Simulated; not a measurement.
**Run report: LiNbO$_{3}$, geometry relaxation (part 1 of 2)**

LiNbO$_{3}$ (10 atoms in the cell), computed with DFT r2SCAN, scalar-relativistic, plane waves, PAW, no spin polarisation.

The structure derives from an entry of the Crystallography Open Database. It belongs to a series of runs on one base structure; here: mode 2 (-116.5 1/cm) frozen in at 0.15 A; cell and atoms relaxed. Figures and captions count atoms from 1; the log counts them from 0 in places.

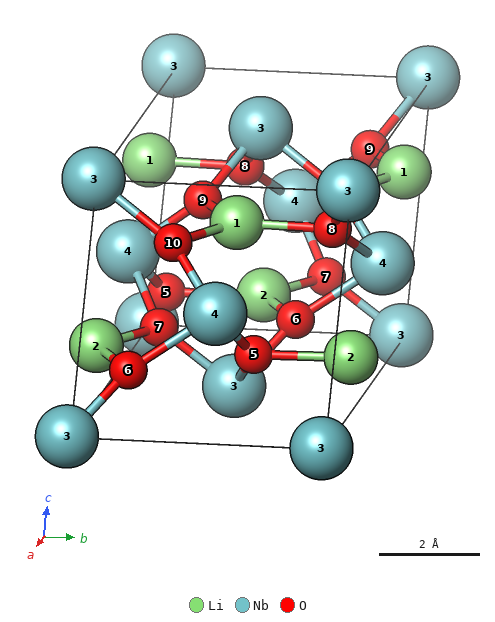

Fig. 1: The structure as given in the input (ball-and-stick view of the cell 2 times as large as that of the calculation, set on its symmetry axes, seen slightly off an axis; atoms are numbered from 1 in the order of the input). An atom can appear more than once, as a periodic image.

Key numbers

- outcome: converged
- space group (tolerance 0.01 Å): Cc (9) → R3c (161)
- electrons treated: 68
- free energy: −12961.3938 eV
- Fermi energy: 8.928 eV
- gap on the k-point mesh: 4.04 eV
- pressure: 0.01 GPa
- final volume: 105.79 Å³
- largest force (length of the vector) at the end: 0.001 eV/Å
- final cell: a = 5.497 Å, b = 5.497 Å, c = 5.497 Å, α = 55.72°, β = 55.72°, γ = 55.71°
- hardware: 2 threads of AMD EPYC (Zen 5), 32 GiB of memory available, shared host
- wall time: 3.1 min (CPU time 6.2 min)
- peak memory: 0.93 GiB

The input
```yaml
crystal:
  lattice:
    - [2.5923872658, 1.4967154858, 4.5628211567]
    - [-2.5923872658, 1.4967154858, 4.5628211567]
    - [0.0, -2.9934309715, 4.5628211567]
  atoms:
    - { symbol: Li, position: [0.2556192724, 0.2556192724, 0.2387614553] }
    - { symbol: Li, position: [0.7556192724, 0.7556192724, 0.7387614553] }
    - { symbol: Nb, position: [0.0067884954, -0.0240051728, 0.0172166773] }
    - { symbol: Nb, position: [0.4759948272, 0.5067884954, 0.5172166773] }
    - { symbol: O, position: [0.1446745274, 0.3877074356, 0.7161324486] }
    - { symbol: O, position: [0.7669337757, 0.1429099949, 0.3408990236] }
    - { symbol: O, position: [0.3859429031, 0.7669337757, 0.0978661154] }
    - { symbol: O, position: [0.8877074356, 0.6446745274, 0.2161324486] }
    - { symbol: O, position: [0.2669337757, 0.8859429031, 0.5978661154] }
    - { symbol: O, position: [0.6429099949, 0.2669337757, 0.8408990236] }
basis:
  ecutwfc: 500
kpoints:
  mp_grid: { grid: [6, 6, 6] }
hamiltonian:
  xc: r2scan
scf:
  occupations: { method: gaussian, width: 0.05 }
output:
  forces: true
  stress: true
  eigenvalues: true
relax:
  adjacent_minimum: "off"
  f_tol: 0.008
  max_steps: 80
  cell: { stress_tol: 0.08 }
```

Launch command:
```bash
dft run input.yaml --threads 2 --pin off --max-ram 5120MiB --backend cpu --events-out ev --progress --plain --runs-dir out
```

The program's output
```
Engine: dft, x86_64-unknown-linux-gnu
Pseudopotentials: kind: paw
Pseudopotential: Li, paw, valence charge 3, recommended cutoff 500 eV (meta_gga), Li.paw
Pseudopotential: Nb, paw, valence charge 13, recommended cutoff 500 eV (meta_gga), Nb.paw
Pseudopotential: O, paw, valence charge 6, recommended cutoff 500 eV (meta_gga), O.paw
Functional definition: r2SCAN
  parameter k0 = 0.174
  parameter k1 = 0.065
  parameter a1 = 4.9479
  exchange = r2scan_x(k0 = k0, k1 = k1, a1 = a1)
  correlation = r2scan_c
Crystal: 10 atoms, lattice volume = 106.224 Å³
Basis set: ecut = 500 eV, 2699 PW (Γ), exchange–correlation on 160×160×160 points (64 copies of the dense FFT grid, shifted against one another)
Bands: 44, of which v1, the nominal top of the filled ones, is band 34 counted from 1 (33 counted from 0)
Symmetry: 2 space group operations
Space group: Cc (ITA 9), of the structure as read, at distance tolerance 4.7e-5 Å
k-points: 68 of 216 (time reversal used)
Non-local potential: Li, projectors of the file, l = 0: 3, l = 1: 2, l = 2: 1
Non-local potential: Nb, projectors of the file, l = 0: 3, l = 1: 2, l = 2: 2, l = 3: 1
Non-local potential: O, projectors of the file, l = 0: 2, l = 1: 2, l = 2: 1
PAW form: soft (Blöchl's): semilocal exchange-correlation on the pseudo side does not see the compensation charge
PAW frozen core: Nb, regenerated for the run's functional (the file was generated under x = pbe(κ = 0.804, μ = 0.2195149727645171), c = pbe(β = 0.06672455060314922))
PAW frozen core: O, regenerated for the run's functional (the file was generated under x = pbe(κ = 0.804, μ = 0.2195149727645171), c = pbe(β = 0.06672455060314922))
PAW one-centre angular grid: Li, 302 points (default); XC on 327 of its mesh's 2665 points in the sphere
PAW one-centre angular grid: Nb, 590 points (default); XC on 160 Gauss nodes
PAW one-centre angular grid: O, 302 points (default); XC on 160 Gauss nodes
Initial density: superposition of atomic densities (neutral atoms: chi_scale 0, normalization atom), corrected by the library's trained network
Initial wavefunctions: pseudopotential atomic-orbital guess
Functional: x = r2scan, c = r2scan; τ floored in thin density (d = 2e-4 eV/Å³)
SCF iter   1: F=—  HF=-12960.884996 eV  |F-HF|=—  |Δ(HF+E_count)|=         —  Δρ=1.61e-2  dr2=3.75e-1  dr2_τ=6.15e-1  ethr=1.77e-3  ⟨swp⟩=6.3  Hψ=11876  notcnv=0  defer=14
preconditioner: auto → Resta (q_TF=auto, 2.533 Å⁻¹)  ε∞=4.8  [insulator: Δε(μ)=4.006 eV  Ē_g=12.887 eV  σ=0.050 eV  W_gap=1.00  n_scr=26 (ndim 8)  ℏωp=25.0 eV  f_vac=0.010  D(μ)=0.00/eV (n_scr^D=0)  ε∞_Penn≈4.8]
SCF iter   2: F=—  HF=-12960.932541 eV  |F-HF|=—  |Δ(HF+E_count)|=   4.75e-2  Δρ=7.19e-3  dr2=1.82e-2  dr2_τ=2.10e-2  ethr=5.52e-4  ⟨swp⟩=2.2  Hψ=5401  notcnv=0  defer=251
SCF iter   3: F=—  HF=-12960.931580 eV  |F-HF|=—  |Δ(HF+E_count)|=   9.60e-4  Δρ=3.00e-3  dr2=4.80e-3  dr2_τ=5.31e-4  ethr=2.68e-5  ⟨swp⟩=2.1  Hψ=4346  notcnv=0  defer=251
SCF iter   4: F=—  HF=-12960.931474 eV  |F-HF|=—  |Δ(HF+E_count)|=   1.06e-4  Δρ=1.40e-3  dr2=9.75e-4  dr2_τ=1.08e-4  ethr=7.06e-6  ⟨swp⟩=1.0  Hψ=2741  notcnv=0  defer=251
SCF iter   5: F=—  HF=-12960.931454 eV  |F-HF|=—  |Δ(HF+E_count)|=   1.96e-5  Δρ=3.91e-4  dr2=1.14e-4  dr2_τ=1.16e-5  ethr=1.43e-6  ⟨swp⟩=2.9  Hψ=5165  notcnv=0  defer=251
SCF iter   6: F=—  HF=-12960.931443 eV  |F-HF|=—  |Δ(HF+E_count)|=   1.08e-5  Δρ=6.57e-5  dr2=5.19e-6  dr2_τ=3.20e-7  ethr=1.67e-7  ⟨swp⟩=2.1  Hψ=3966  notcnv=0  defer=251
SCF iter   7: F=—  HF=-12960.931445 eV  |F-HF|=—  |Δ(HF+E_count)|=   2.02e-6  Δρ=2.10e-5  dr2=5.12e-7  dr2_τ=5.70e-8  ethr=7.64e-9  ⟨swp⟩=2.4  Hψ=4791  notcnv=0  defer=251
SCF iter   8: F=-12960.931445 eV  HF=-12960.931445 eV  |F-HF|=3.57e-9  |Δ(HF+E_count)|=   2.41e-8  Δρ=3.91e-6  dr2=1.57e-8  dr2_τ=1.14e-9  ethr=1.47e-10  ⟨swp⟩=9.8  Hψ=12044  notcnv=0
SCF 1 converged in 8 iterations: F = -12960.931445 eV  dr2 = 1.57e-8
  greatest PAW one-centre occupation: 1.001 electrons in one spin orbital (limit 2), on the Nb atom at site 3 (counted from 0), in its partial waves of l = 0
relax step   1: F+E_penalty+E_count = -12960.93144536 eV  Δ(F+E_penalty+E_count) = +0.000e0 eV  max|allowed force component| = 1.388e0 eV/Å  Δτ_max = 0.0000 Å  P = +5.319 GPa  Ω = 106.224 Å³  (8 SCF iters, dr2 threshold 1.00e-7 eV, accepted)
Crystal: 10 atoms, lattice volume = 108.232 Å³
Basis set: ecut = 500 eV, 2761 PW (Γ), exchange–correlation on 160×160×160 points (64 copies of the dense FFT grid, shifted against one another)
Initial density: handed on by an earlier stage of this run
Initial wavefunctions: those handed on with the density
iter 1 solved again at ethr=2.35e-5 eV; its pass at ethr=3.10e-3 eV (dr2=1.60e-2 eV) is discarded
SCF iter   1: F=—  HF=-12960.988837 eV  |F-HF|=—  |Δ(HF+E_count)|=         —  Δρ=4.78e-3  dr2=1.60e-2  dr2_τ=1.27e-1  ethr=2.35e-5  ⟨swp⟩=1.8  Hψ=14259  notcnv=0
preconditioner: auto → Resta (q_TF=auto, 2.525 Å⁻¹)  ε∞=5.0  [insulator: Δε(μ)=3.535 eV  Ē_g=12.380 eV  σ=0.050 eV  W_gap=1.00  n_scr=26 (ndim 8)  ℏωp=24.7 eV  f_vac=0.013  D(μ)=0.00/eV (n_scr^D=0)  ε∞_Penn≈5.0]
SCF iter   2: F=—  HF=-12961.036181 eV  |F-HF|=—  |Δ(HF+E_count)|=   4.73e-2  Δρ=2.44e-3  dr2=4.08e-3  dr2_τ=3.17e-4  ethr=2.35e-5  ⟨swp⟩=2.0  Hψ=5714  notcnv=0
SCF iter   3: F=—  HF=-12961.036103 eV  |F-HF|=—  |Δ(HF+E_count)|=   7.82e-5  Δρ=6.48e-4  dr2=3.18e-4  dr2_τ=5.89e-5  ethr=6.00e-6  ⟨swp⟩=2.1  Hψ=4449  notcnv=0
SCF iter   4: F=—  HF=-12961.036164 eV  |F-HF|=—  |Δ(HF+E_count)|=   6.13e-5  Δρ=3.76e-4  dr2=1.63e-4  dr2_τ=2.66e-5  ethr=4.68e-7  ⟨swp⟩=2.0  Hψ=4594  notcnv=0
SCF iter   5: F=—  HF=-12961.036144 eV  |F-HF|=—  |Δ(HF+E_count)|=   2.01e-5  Δρ=1.07e-4  dr2=1.07e-5  dr2_τ=1.10e-6  ethr=2.39e-7  ⟨swp⟩=2.1  Hψ=4275  notcnv=0
SCF iter   6: F=-12961.036148 eV  HF=-12961.036148 eV  |F-HF|=5.97e-8  |Δ(HF+E_count)|=   3.53e-6  Δρ=2.36e-5  dr2=5.79e-7  dr2_τ=3.39e-8  ethr=1.47e-9  ⟨swp⟩=4.2  Hψ=11657  notcnv=0
SCF 2 converged in 6 iterations: F = -12961.036148 eV  dr2 = 5.79e-7
[... from here on the iterations of each SCF are left out, up to the last one ...]
relax step   2: F+E_penalty+E_count = -12961.03614785 eV  Δ(F+E_penalty+E_count) = -1.047e-1 eV  max|allowed force component| = 5.800e-1 eV/Å  Δτ_max = 0.0215 Å  P = -0.009 GPa  Ω = 108.232 Å³  energy of the carried Pulay correction = -1.163e-3 eV  (6 SCF iters, dr2 threshold 1.00e-6 eV, accepted)
Crystal: 10 atoms, lattice volume = 108.036 Å³
Basis set: ecut = 500 eV, 2745 PW (Γ), exchange–correlation on 160×160×160 points (64 copies of the dense FFT grid, shifted against one another)
preconditioner: auto → Resta (q_TF=auto, 2.526 Å⁻¹)  ε∞=5.0  [insulator: Δε(μ)=3.491 eV  Ē_g=12.379 eV  σ=0.050 eV  W_gap=1.00  n_scr=26 (ndim 8)  ℏωp=24.8 eV  f_vac=0.012  D(μ)=0.00/eV (n_scr^D=0)  ε∞_Penn≈5.0]
SCF 3 converged in 6 iterations: F = -12961.055760 eV  dr2 = 8.51e-7
relax step   3: F+E_penalty+E_count = -12961.05575987 eV  Δ(F+E_penalty+E_count) = -1.961e-2 eV  max|allowed force component| = 3.484e-1 eV/Å  Δτ_max = 0.0114 Å  P = -0.295 GPa  Ω = 108.036 Å³  energy of the carried Pulay correction = -1.050e-3 eV  (6 SCF iters, dr2 threshold 1.00e-6 eV, accepted)
Crystal: 10 atoms, lattice volume = 107.613 Å³
Basis set: ecut = 500 eV, 2741 PW (Γ), exchange–correlation on 160×160×160 points (64 copies of the dense FFT grid, shifted against one another)
preconditioner: auto → Resta (q_TF=auto, 2.527 Å⁻¹)  ε∞=5.0  [insulator: Δε(μ)=2.910 eV  Ē_g=12.358 eV  σ=0.050 eV  W_gap=1.00  n_scr=26 (ndim 8)  ℏωp=24.8 eV  f_vac=0.013  D(μ)=0.00/eV (n_scr^D=0)  ε∞_Penn≈5.0]
SCF 4 converged in 8 iterations: F = -12961.033462 eV  dr2 = 9.61e-7
relax step   4: F+E_penalty+E_count = -12961.03346184 eV  Δ(F+E_penalty+E_count) = +2.230e-2 eV  max|allowed force component| = 2.030e-1 eV/Å  Δτ_max = 0.1160 Å  P = -0.578 GPa  Ω = 107.613 Å³  energy of the carried Pulay correction = -8.064e-4 eV  (8 SCF iters, dr2 threshold 1.00e-6 eV, rejected (line search))
Crystal: 10 atoms, lattice volume = 107.229 Å³
Basis set: ecut = 500 eV, 2733 PW (Γ), exchange–correlation on 160×160×160 points (64 copies of the dense FFT grid, shifted against one another)
preconditioner: auto → Resta (q_TF=auto, 2.529 Å⁻¹)  ε∞=5.1  [insulator: Δε(μ)=3.141 eV  Ē_g=12.312 eV  σ=0.050 eV  W_gap=1.00  n_scr=26 (ndim 8)  ℏωp=24.8 eV  f_vac=0.011  D(μ)=0.00/eV (n_scr^D=0)  ε∞_Penn≈5.1]
SCF 5 converged in 11 iterations: F = -12961.080266 eV  dr2 = 7.76e-11
relax step   5: F+E_penalty+E_count = -12961.08026557 eV  Δ(F+E_penalty+E_count) = -2.451e-2 eV  max|allowed force component| = 9.613e-2 eV/Å  Δτ_max = 0.0571 Å  P = -0.559 GPa  Ω = 107.229 Å³  energy of the carried Pulay correction = -5.846e-4 eV  (11 SCF iters, accepted)
Crystal: 10 atoms, lattice volume = 106.835 Å³
Basis set: ecut = 500 eV, 2725 PW (Γ), exchange–correlation on 160×160×160 points (64 copies of the dense FFT grid, shifted against one another)
preconditioner: auto → Resta (q_TF=auto, 2.530 Å⁻¹)  ε∞=5.1  [insulator: Δε(μ)=3.264 eV  Ē_g=12.353 eV  σ=0.050 eV  W_gap=1.00  n_scr=26 (ndim 8)  ℏωp=24.9 eV  f_vac=0.011  D(μ)=0.00/eV (n_scr^D=0)  ε∞_Penn≈5.1]
SCF 6 converged in 7 iterations: F = -12961.088031 eV  dr2 = 2.43e-7
relax step   6: F+E_penalty+E_count = -12961.08803052 eV  Δ(F+E_penalty+E_count) = -7.765e-3 eV  max|allowed force component| = 2.042e-1 eV/Å  Δτ_max = 0.0364 Å  P = -0.146 GPa  Ω = 106.835 Å³  energy of the carried Pulay correction = -3.561e-4 eV  (7 SCF iters, dr2 threshold 1.00e-6 eV, accepted)
Crystal: 10 atoms, lattice volume = 105.967 Å³
Basis set: ecut = 500 eV, 2685 PW (Γ), exchange–correlation on 160×160×160 points (64 copies of the dense FFT grid, shifted against one another)
preconditioner: auto → Resta (q_TF=auto, 2.534 Å⁻¹)  ε∞=5.1  [insulator: Δε(μ)=3.313 eV  Ē_g=12.391 eV  σ=0.050 eV  W_gap=1.00  n_scr=26 (ndim 8)  ℏωp=25.0 eV  f_vac=0.011  D(μ)=0.00/eV (n_scr^D=0)  ε∞_Penn≈5.1]
SCF 7 converged in 8 iterations: F = -12961.114028 eV  dr2 = 3.29e-7
relax step   7: F+E_penalty+E_count = -12961.11402806 eV  Δ(F+E_penalty+E_count) = -2.600e-2 eV  max|allowed force component| = 3.567e-1 eV/Å  Δτ_max = 0.1318 Å  P = +0.896 GPa  Ω = 105.967 Å³  energy of the carried Pulay correction = +1.503e-4 eV  (8 SCF iters, dr2 threshold 1.00e-6 eV, accepted)
Crystal: 10 atoms, lattice volume = 105.045 Å³
Basis set: ecut = 500 eV, 2655 PW (Γ), exchange–correlation on 160×160×160 points (64 copies of the dense FFT grid, shifted against one another)
preconditioner: auto → Resta (q_TF=auto, 2.538 Å⁻¹)  ε∞=5.1  [insulator: Δε(μ)=3.345 eV  Ē_g=12.415 eV  σ=0.050 eV  W_gap=1.00  n_scr=26 (ndim 8)  ℏωp=25.1 eV  f_vac=0.015  D(μ)=0.00/eV (n_scr^D=0)  ε∞_Penn≈5.1]
SCF 8 converged in 8 iterations: F = -12961.179956 eV  dr2 = 2.74e-7
relax step   8: F+E_penalty+E_count = -12961.17995639 eV  Δ(F+E_penalty+E_count) = -6.593e-2 eV  max|allowed force component| = 6.155e-1 eV/Å  Δτ_max = 0.1611 Å  P = +1.357 GPa  Ω = 105.045 Å³  energy of the carried Pulay correction = +6.933e-4 eV  (8 SCF iters, dr2 threshold 1.00e-6 eV, accepted)
Crystal: 10 atoms, lattice volume = 104.653 Å³
Basis set: ecut = 500 eV, 2651 PW (Γ), exchange–correlation on 160×160×160 points (64 copies of the dense FFT grid, shifted against one another)
preconditioner: auto → Resta (q_TF=auto, 2.539 Å⁻¹)  ε∞=5.1  [insulator: Δε(μ)=3.456 eV  Ē_g=12.440 eV  σ=0.050 eV  W_gap=1.00  n_scr=26 (ndim 8)  ℏωp=25.1 eV  f_vac=0.018  D(μ)=0.00/eV (n_scr^D=0)  ε∞_Penn≈5.1]
SCF 9 converged in 8 iterations: F = -12961.245563 eV  dr2 = 3.55e-8
relax step   9: F+E_penalty+E_count = -12961.24556330 eV  Δ(F+E_penalty+E_count) = -6.561e-2 eV  max|allowed force component| = 6.542e-1 eV/Å  Δτ_max = 0.1077 Å  P = +1.612 GPa  Ω = 104.653 Å³  energy of the carried Pulay correction = +9.254e-4 eV  (8 SCF iters, dr2 threshold 1.00e-6 eV, accepted)
Crystal: 10 atoms, lattice volume = 105.973 Å³
Basis set: ecut = 500 eV, 2689 PW (Γ), exchange–correlation on 160×160×160 points (64 copies of the dense FFT grid, shifted against one another)
preconditioner: auto → Resta (q_TF=auto, 2.534 Å⁻¹)  ε∞=5.1  [insulator: Δε(μ)=3.838 eV  Ē_g=12.313 eV  σ=0.050 eV  W_gap=1.00  n_scr=26 (ndim 8)  ℏωp=25.0 eV  f_vac=0.024  D(μ)=0.00/eV (n_scr^D=0)  ε∞_Penn≈5.1]
SCF 10 converged in 8 iterations: F = -12961.272991 eV  dr2 = 2.68e-7
relax step  10: F+E_penalty+E_count = -12961.27299139 eV  Δ(F+E_penalty+E_count) = -2.743e-2 eV  max|allowed force component| = 4.901e-1 eV/Å  Δτ_max = 0.1951 Å  P = +0.253 GPa  Ω = 105.973 Å³  energy of the carried Pulay correction = +1.471e-4 eV  (8 SCF iters, dr2 threshold 1.00e-6 eV, accepted)
Crystal: 10 atoms, lattice volume = 105.846 Å³
Basis set: ecut = 500 eV, 2675 PW (Γ), exchange–correlation on 160×160×160 points (64 copies of the dense FFT grid, shifted against one another)
preconditioner: auto → Resta (q_TF=auto, 2.534 Å⁻¹)  ε∞=5.1  [insulator: Δε(μ)=4.042 eV  Ē_g=12.412 eV  σ=0.050 eV  W_gap=1.00  n_scr=26 (ndim 8)  ℏωp=25.0 eV  f_vac=0.017  D(μ)=0.00/eV (n_scr^D=0)  ε∞_Penn≈5.1]
SCF 11 converged in 8 iterations: F = -12961.380895 eV  dr2 = 2.62e-7
relax step  11: F+E_penalty+E_count = -12961.38089489 eV  Δ(F+E_penalty+E_count) = -1.079e-1 eV  max|allowed force component| = 1.291e-1 eV/Å  Δτ_max = 0.1223 Å  P = -0.506 GPa  Ω = 105.846 Å³  energy of the carried Pulay correction = +2.212e-4 eV  (8 SCF iters, dr2 threshold 1.00e-6 eV, accepted)
Crystal: 10 atoms, lattice volume = 105.492 Å³
Basis set: ecut = 500 eV, 2661 PW (Γ), exchange–correlation on 160×160×160 points (64 copies of the dense FFT grid, shifted against one another)
preconditioner: auto → Resta (q_TF=auto, 2.536 Å⁻¹)  ε∞=5.0  [insulator: Δε(μ)=4.002 eV  Ē_g=12.470 eV  σ=0.050 eV  W_gap=1.00  n_scr=26 (ndim 8)  ℏωp=25.0 eV  f_vac=0.019  D(μ)=0.00/eV (n_scr^D=0)  ε∞_Penn≈5.0]
the search or the solves at the SCF's close seem to have found levels that the self-consistency loop had missed (the run counts 1). By its estimate they hold under 1e-12 electrons; where the run keeps them, the occupations were computed again with them
SCF 12 converged in 7 iterations: F = -12961.391351 eV  dr2 = 1.70e-7
relax step  12: F+E_penalty+E_count = -12961.39135083 eV  Δ(F+E_penalty+E_count) = -1.046e-2 eV  max|allowed force component| = 9.902e-2 eV/Å  Δτ_max = 0.0262 Å  P = +0.568 GPa  Ω = 105.492 Å³  energy of the carried Pulay correction = +4.296e-4 eV  (7 SCF iters, dr2 threshold 1.00e-6 eV, accepted)
Crystal: 10 atoms, lattice volume = 105.839 Å³
Basis set: ecut = 500 eV, 2669 PW (Γ), exchange–correlation on 160×160×160 points (64 copies of the dense FFT grid, shifted against one another)
preconditioner: auto → Resta (q_TF=auto, 2.534 Å⁻¹)  ε∞=5.1  [insulator: Δε(μ)=4.022 eV  Ē_g=12.417 eV  σ=0.050 eV  W_gap=1.00  n_scr=26 (ndim 8)  ℏωp=25.0 eV  f_vac=0.020  D(μ)=0.00/eV (n_scr^D=0)  ε∞_Penn≈5.1]
SCF 13 converged in 6 iterations: F = -12961.393683 eV  dr2 = 2.81e-7
relax step  13: F+E_penalty+E_count = -12961.39368282 eV  Δ(F+E_penalty+E_count) = -2.332e-3 eV  max|allowed force component| = 2.102e-2 eV/Å  Δτ_max = 0.0129 Å  P = -0.219 GPa  Ω = 105.839 Å³  energy of the carried Pulay correction = +2.258e-4 eV  (6 SCF iters, dr2 threshold 1.00e-6 eV, accepted)
Crystal: 10 atoms, lattice volume = 105.764 Å³
preconditioner: auto → Resta (q_TF=auto, 2.535 Å⁻¹)  ε∞=5.0  [insulator: Δε(μ)=4.048 eV  Ē_g=12.445 eV  σ=0.050 eV  W_gap=1.00  n_scr=26 (ndim 8)  ℏωp=25.0 eV  f_vac=0.019  D(μ)=0.00/eV (n_scr^D=0)  ε∞_Penn≈5.0]
SCF 14 converged in 5 iterations: F = -12961.393897 eV  dr2 = 2.48e-7
relax step  14: F+E_penalty+E_count = -12961.39389691 eV  Δ(F+E_penalty+E_count) = -2.141e-4 eV  max|allowed force component| = 2.441e-2 eV/Å  Δτ_max = 0.0047 Å  P = +0.163 GPa  Ω = 105.764 Å³  energy of the carried Pulay correction = +2.693e-4 eV  (5 SCF iters, dr2 threshold 2.61e-7 eV, accepted)
Crystal: 10 atoms, lattice volume = 105.787 Å³
preconditioner: auto → Resta (q_TF=auto, 2.535 Å⁻¹)  ε∞=5.0  [insulator: Δε(μ)=4.043 eV  Ē_g=12.439 eV  σ=0.050 eV  W_gap=1.00  n_scr=26 (ndim 8)  ℏωp=25.0 eV  f_vac=0.019  D(μ)=0.00/eV (n_scr^D=0)  ε∞_Penn≈5.0]
SCF 15 converged in 5 iterations: F = -12961.393986 eV  dr2 = 3.07e-8
relax step  15: F+E_penalty+E_count = -12961.39398577 eV  Δ(F+E_penalty+E_count) = -8.886e-5 eV  max|allowed force component| = 7.716e-4 eV/Å  Δτ_max = 0.0016 Å  P = +0.012 GPa  Ω = 105.787 Å³  energy of the carried Pulay correction = +2.561e-4 eV  (5 SCF iters, dr2 threshold 9.69e-8 eV, accepted)
Basis set: ecut = 500 eV, 2669 PW (Γ), exchange–correlation on 180×180×180 points (64 copies of the dense FFT grid, shifted against one another)
Initial wavefunctions: pseudopotential atomic-orbital guess (no wavefunctions were taken with the density)
iter 1 solved again at ethr=6.81e-8 eV; its pass at ethr=3.10e-3 eV (dr2=4.63e-5 eV) is discarded
SCF iter   1: F=—  HF=-12961.393483 eV  |F-HF|=—  |Δ(HF+E_count)|=         —  Δρ=1.55e-4  dr2=7.72e-7  dr2_τ=2.24e-6  ethr=6.81e-8  ⟨swp⟩=3.6  Hψ=20015  notcnv=0
preconditioner: auto → Resta (q_TF=auto, 2.535 Å⁻¹)  ε∞=5.0  [insulator: Δε(μ)=4.041 eV  Ē_g=12.438 eV  σ=0.050 eV  W_gap=1.00  n_scr=26 (ndim 8)  ℏωp=25.0 eV  f_vac=0.019  D(μ)=0.00/eV (n_scr^D=0)  ε∞_Penn≈5.0]
SCF iter   2: F=—  HF=-12961.393753 eV  |F-HF|=—  |Δ(HF+E_count)|=   2.71e-4  Δρ=7.85e-5  dr2=2.01e-7  dr2_τ=3.34e-6  ethr=1.14e-9  ⟨swp⟩=2.0  Hψ=5168  notcnv=0
SCF iter   3: F=—  HF=-12961.393766 eV  |F-HF|=—  |Δ(HF+E_count)|=   1.27e-5  Δρ=4.01e-6  dr2=1.16e-8  dr2_τ=3.19e-9  ethr=2.95e-10  ⟨swp⟩=2.0  Hψ=5168  notcnv=0
SCF iter   4: F=—  HF=-12961.393766 eV  |F-HF|=—  |Δ(HF+E_count)|=   1.87e-9  Δρ=1.09e-6  dr2=6.29e-10  dr2_τ=2.77e-10  ethr=1.71e-11  ⟨swp⟩=2.0  Hψ=4455  notcnv=0
SCF iter   5: F=-12961.393766 eV  HF=-12961.393766 eV  |F-HF|=9.09e-12  |Δ(HF+E_count)|=  3.95e-10  Δρ=4.43e-7  dr2=1.24e-10  dr2_τ=3.50e-11  ethr=1.00e-12  ⟨swp⟩=4.7  Hψ=9770  notcnv=0
SCF 16 converged in 5 iterations: F = -12961.393766 eV  dr2 = 1.24e-10
relax step  16: F+E_penalty+E_count = -12961.39376578 eV  Δ(F+E_penalty+E_count) = +2.200e-4 eV  max|allowed force component| = 7.159e-4 eV/Å  Δτ_max = 0.0000 Å  P = +0.010 GPa  Ω = 105.787 Å³  stress off target by 1.40e-2 GPa  SCF on the basis re-selected at this cell (its energy is not comparable with the rows above)  (5 SCF iters)
```
